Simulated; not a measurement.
# Band structure of MoSi₂, by element

MoSi₂, tetragonal, space group I4/mmm (No. 139), with a = 3.200 Å and c = 7.861 Å. A PBEsol calculation by the program (a plane-wave cutoff of 420 eV and 16 × 16 × 16 k-points). The size of the dots shows how much of each state lies on each element, as shares of the weight projected on atoms.

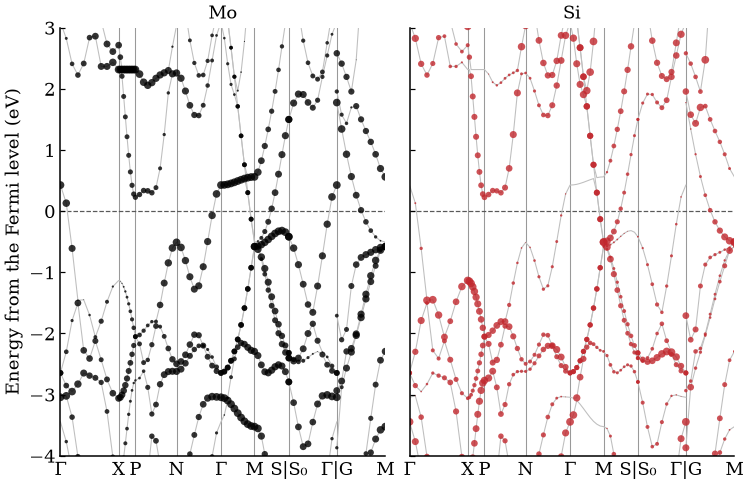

Within 0.3 eV of the Fermi level the states on these lines have 67 % of their weight on Mo and 33 % on Si. The run leaves out spin–orbit coupling, which splits some of these bands by up to a few tenths of an eV.

Run time: 28 s on 2 threads of Arm Neoverse V1, shared host (SCF, bands and DOS, PBEsol, Si2Mo, 3 atoms, k-mesh 16×16×16, cutoff 420 eV, dense mesh 28×28×28).
